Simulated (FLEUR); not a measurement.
System: NbRu, space group C2/m (No. 12).

Starting cell:
```xyz
2
Lattice="2.3289 -1.6371 0.0000 2.3289 1.6371 0.0000 -0.0145 0.0000 4.2371" Properties=species:S:1:pos:R:3 pbc="T T T"
Ru    2.3217    0.0000    2.1185
Nb    0.0000    0.0000    0.0000
```

How it was computed, with FLEUR MaX-R8.1 (later development tree): all-electron LAPW DFT, no spin polarisation; energies at scaled volumes of the given cell, shape and fractions fixed, counted from the fit's minimum, third-order Birch-Murnaghan fit. Level: r2SCAN.

- k mesh: 10×10×6
- occupations: Fermi–Dirac
- smearing width: 0.05 eV
- potentials: all electron
- program settings: basis FLAPW, kmax 4.32 1/bohr

Describe the result: the energy against volume. The volume takes the values 15.19, 15.51, 16.16, 16.80, 17.12 Å³/atom.

A third-order Birch–Murnaghan fit gives V0 = 15.74 Å³/atom, B0 = 242 GPa and B′ = 4.3. The energy is 15.67 meV/atom at volume 15.19 Å³/atom and 79.09 meV/atom at 17.12 Å³/atom; the lowest computed point is at volume 15.51 Å³/atom (2.63 meV/atom).

```tsv
volume (Å³/atom)	energy (meV/atom)
15.19	15.67
15.51	2.63
16.16	7.88
16.80	48.10
17.12	79.09
```

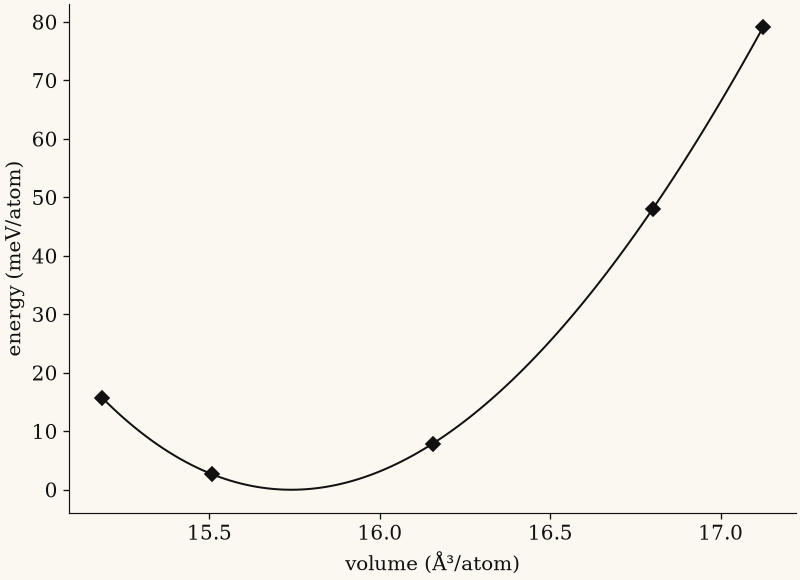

Note: shape and atomic fractions are frozen while scaling, which makes layered, chain and framework solids too stiff.
